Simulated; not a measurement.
# Single-point calculation of LaSi

The run: single-point calculation of LaSi (Cmcm, 8 atoms in the cell). Method and program: DFT PBE, scalar-relativistic, plane waves, PAW, no spin polarisation.

The structure derives from a Materials Project entry.

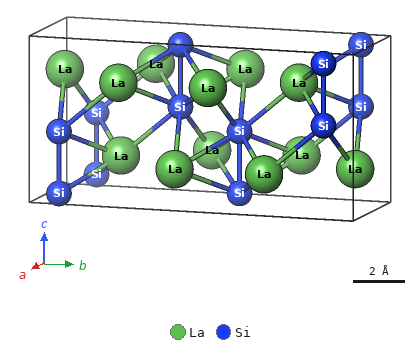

Figure 1. The structure as given in the input (ball-and-stick view of the cell 2 times as large as that of the calculation, set on its symmetry axes, seen slightly off an axis). An atom can appear more than once, as a periodic image.

Results in brief:

| quantity | value |
| --- | --- |
| outcome | converged |
| space group (tolerance 0.01 Å) | Cmcm (63) |
| electrons treated | 60 |
| free energy | −27549.6206 eV |
| Fermi energy | 10.500 eV |
| gap on the k-point mesh | none (metallic) |
| pressure | −0.95 GPa |
| largest force (length of the vector) | 0.054 eV/Å |
| hardware | 8 threads of Intel Xeon (Sapphire Rapids), 32 GiB of memory available, shared host |
| wall time | 1.9 s (CPU time 13 s) |
| peak memory | 0.96 GiB |

The input:
```yaml
crystal:
  lattice:
    - [2.31010874, -6.74813887, 0.0]
    - [2.31010874, 6.74813887, 0.0]
    - [0.0, 0.0, 6.66811419]
  atoms:
    - { symbol: La, position: [0.27498456, 0.72501544, 0.25] }
    - { symbol: La, position: [0.72501544, 0.27498456, 0.75] }
    - { symbol: La, position: [0.55148316, 0.44851684, 0.25] }
    - { symbol: La, position: [0.44851684, 0.55148316, 0.75] }
    - { symbol: Si, position: [0.09131635, 0.90868365, 0.93612731] }
    - { symbol: Si, position: [0.90868365, 0.09131635, 0.06387269] }
    - { symbol: Si, position: [0.90868365, 0.09131635, 0.43612731] }
    - { symbol: Si, position: [0.09131635, 0.90868365, 0.56387269] }
basis:
  ecutwfc: 420
kpoints:
  mp_grid: { grid: [4, 4, 4] }
hamiltonian:
  xc: pbe
scf:
  occupations: { method: gaussian, width: 0.1 }
output:
  forces: true
  stress: true
  eigenvalues: true
```

Command:
```bash
dft run input.yaml --threads 8 --pin off --max-ram 14336MiB --backend cpu --events-out ev --progress --plain --runs-dir out
```

The program's output:
```
Engine: dft, x86_64-unknown-linux-gnu
Pseudopotentials: kind: paw
Pseudopotential: La, paw, valence charge 11, recommended cutoff 420 eV (normal), La.paw
Pseudopotential: Si, paw, valence charge 4, recommended cutoff 420 eV (normal), Si.paw
Functional definition: PBE
  parameter kappa = 0.804
  parameter beta = 0.06672455060314922
  exchange = pbe_x(kappa = kappa, mu = beta*pi^2/3)
  correlation = pbe_c(beta = beta)
Crystal: 8 atoms, lattice volume = 207.898 Å³
Basis set: ecut = 420 eV, 4075 PW (Γ), exchange–correlation on 96×96×90 points (8 copies of the dense FFT grid, shifted against one another)
Bands: 38, of which v1, the nominal top of the filled ones, is band 30 counted from 1 (29 counted from 0)
Symmetry: 8 space group operations
Space group: Cmcm (ITA 63), of the structure as read, at distance tolerance 5.9e-5 Å
k-points: 21 of 64
Non-local potential: La, projectors of the file, l = 0: 3, l = 1: 2, l = 2: 2, l = 3: 3
Non-local potential: Si, projectors of the file, l = 0: 2, l = 1: 2, l = 2: 2
PAW form: soft (Blöchl's): semilocal exchange-correlation on the pseudo side does not see the compensation charge
PAW one-centre angular grid: La, 590 points (default); XC on 64 Gauss nodes
PAW one-centre angular grid: Si, 110 points (default); XC on 64 Gauss nodes
Initial density: superposition of atomic densities (neutral atoms: chi_scale 0, normalization atom), corrected by the library's trained network
Initial wavefunctions: pseudopotential atomic-orbital guess
Functional: x = pbe(κ = 0.804, μ = 0.2195149727645171), c = pbe(β = 0.06672455060314922)
SCF iter   1: F=—  HF=-27549.633906 eV  |F-HF|=—  |Δ(HF+E_count)|=         —  Δρ=3.24e-3  dr2=9.48e-2  ethr=1.77e-3  ⟨swp⟩=7.2  Hψ=4068  notcnv=0
preconditioner: auto → Kerker (q_TF=auto, 2.218 Å⁻¹)  [metal: Δε(μ)=0.039 eV  Ē_g=10.409 eV  σ=0.100 eV  W_gap=0.21  n_scr=44 (ndim 8)  ℏωp=18.6 eV  f_vac=0.000  D(μ)=5.99/eV (n_scr^D=44)]
SCF iter   2: F=—  HF=-27549.622817 eV  |F-HF|=—  |Δ(HF+E_count)|=   1.11e-2  Δρ=1.85e-3  dr2=2.49e-2  ethr=1.58e-4  ⟨swp⟩=2.8  Hψ=1112  notcnv=0  defer=47
SCF iter   3: F=—  HF=-27549.620686 eV  |F-HF|=—  |Δ(HF+E_count)|=   2.13e-3  Δρ=4.17e-4  dr2=1.15e-3  ethr=4.15e-5  ⟨swp⟩=2.2  Hψ=981  notcnv=0  defer=47
SCF iter   4: F=—  HF=-27549.620565 eV  |F-HF|=—  |Δ(HF+E_count)|=   1.21e-4  Δρ=1.10e-4  dr2=4.07e-5  ethr=1.91e-6  ⟨swp⟩=2.0  Hψ=1315  notcnv=0  defer=47
SCF iter   5: F=—  HF=-27549.620600 eV  |F-HF|=—  |Δ(HF+E_count)|=   3.49e-5  Δρ=2.60e-5  dr2=2.06e-6  ethr=6.79e-8  ⟨swp⟩=2.5  Hψ=1353  notcnv=0  defer=47
SCF iter   6: F=-27549.620600 eV  HF=-27549.620600 eV  |F-HF|=1.41e-8  |Δ(HF+E_count)|=   1.94e-7  Δρ=6.59e-6  dr2=8.64e-8  ethr=1.67e-10  ⟨swp⟩=15.2  Hψ=4993  notcnv=0
SCF 1 converged in 6 iterations: F = -27549.620600 eV  dr2 = 8.64e-8
  greatest PAW one-centre occupation: 0.972 electrons in one spin orbital (limit 2), on the La atom at site 3 (counted from 0), in its partial waves of l = 0
```

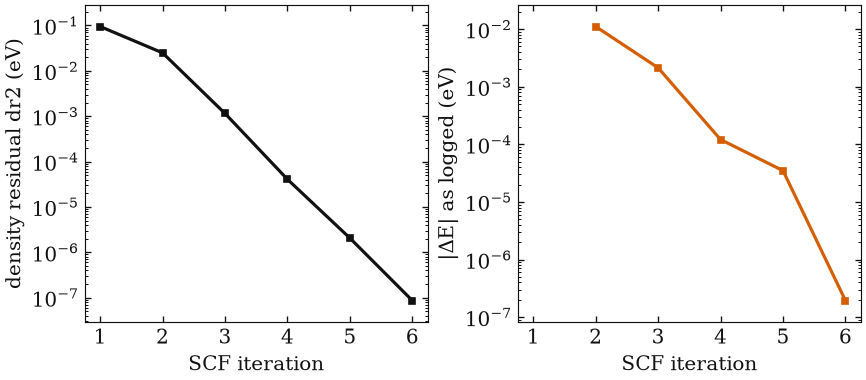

Figure 2. Convergence of the self-consistent field: density residual dr2 and size of the energy change against the SCF iteration. The residual falls at every step.

```
SCF converged after 6 iterations
Free energy (F): -27549.620600 eV
Harris-Foulkes:  -27549.620600 eV  (|F-HF|=1.41e-8)
Internal energy: -27549.587537 eV  (E = F + TS)
E sigma→0 (E₀):  -27549.604068 eV
Entropy (-TS):   -0.033064 eV (-4.133 meV/atom)
Fermi energy:    10.500257 eV
--- Per-component energies (eV) ---
  E_band       = -114.412131
  E_kinetic    = 929.054899
  E_local      = -1382.640696  (includes V_loc(G=0)·N_el)
  E_nonlocal   = 482.072579
  E_hartree    = 449.146993
  E_xc         = -779.528721
  E_vxc        = -779.188681  (∫ρ·V_xc dr)
  E_paw        = -23714.775239  (= ΣΔE_a)
  E_vpaw       = -262.008474  (= ΣTr[D̂ρ^β])
  E_aug_tail   = 0.000025  (compensation charges beyond the density's cutoff)
  E_ewald      = -3532.917378
  E_smearing   = -0.033064  (= −TS)
  E_closure    = -0.000000  (closes the sum)
  Σ components = -27549.620600   (vs F -27549.620600, Δ=0.00e0)
--- Forces (eV/Å), atoms counted from 1 ---
  atom   1  La     0.00000000    -0.05424021     0.00000000
  atom   2  La     0.00000000     0.05424021     0.00000000
  atom   3  La     0.00000000     0.02556216     0.00000000
  atom   4  La     0.00000000    -0.02556216     0.00000000
  atom   5  Si     0.00000000     0.02362647     0.02211086
  atom   6  Si     0.00000000    -0.02362647    -0.02211086
  atom   7  Si     0.00000000    -0.02362647     0.02211086
  atom   8  Si     0.00000000     0.02362647    -0.02211086
  max |Σ_I F_I| component: 3.47e-18 eV/Å
--- Stress (GPa, compression-positive) ---
       -1.132556       0.000000       0.000000
        0.000000      -0.581855       0.000000
        0.000000       0.000000      -1.145280
  P = ⅓ Tr σ = -0.9532 GPa (-9.532 kbar)
--- Band table (eV; the first three rows and the last of 21) ---
  k-point 0: bands = ["-22.1102", "-22.0439", "-21.9597", "-21.8790", "-6.3560", "-6.3153", "-6.1620", "-5.8927", "-5.8768", "-5.7977", "-5.6792", "-5.5806", "-5.5617", "-5.4452", "-5.3473", "-5.3096", "0.8920", "2.9956", "3.8672", "5.4114", "6.5500", "6.7136", "8.3748", "8.4660", "8.6113", "8.9834", "9.3073", "9.6627", "9.7336", "10.3808", "10.6383", "11.0498", "11.2414", "11.5750", "11.8023", "11.8143", "11.9140", "11.9389"]
  k-point 1: bands = ["-22.0994", "-22.0526", "-21.9492", "-21.8921", "-6.3825", "-6.2272", "-6.1685", "-5.8692", "-5.7947", "-5.7896", "-5.6880", "-5.6144", "-5.6060", "-5.4904", "-5.3641", "-5.3506", "1.1250", "2.5159", "4.0697", "4.9726", "7.0885", "7.2847", "8.2062", "8.4325", "8.6454", "8.8378", "9.4834", "9.6956", "9.9402", "10.1900", "10.7743", "10.8104", "11.1098", "11.4199", "11.5361", "11.5951", "11.6707", "12.1309"]
  k-point 2: bands = ["-22.0750", "-22.0750", "-21.9220", "-21.9220", "-6.3367", "-6.3367", "-5.8666", "-5.8666", "-5.8161", "-5.8161", "-5.6616", "-5.6616", "-5.6432", "-5.6432", "-5.3587", "-5.3587", "1.7359", "1.7359", "4.4369", "4.4369", "7.9887", "7.9887", "8.2049", "8.2049", "8.3937", "8.3937", "9.5683", "9.5683", "10.0814", "10.0814", "10.8563", "10.8563", "11.1702", "11.1702", "11.5401", "11.5401", "11.8747", "11.8747"]
  k-point 20: bands = ["-22.0604", "-22.0604", "-21.9373", "-21.9373", "-6.0882", "-6.0882", "-5.9112", "-5.9112", "-5.8750", "-5.8750", "-5.7113", "-5.7113", "-5.5979", "-5.5979", "-5.5349", "-5.5349", "1.8578", "1.8578", "4.2669", "4.2669", "8.0604", "8.0604", "8.1563", "8.1563", "8.5218", "8.5218", "9.8036", "9.8036", "9.8244", "9.8244", "10.0455", "10.0455", "11.3482", "11.3482", "12.0142", "12.0142", "12.1798", "12.1798"]
```
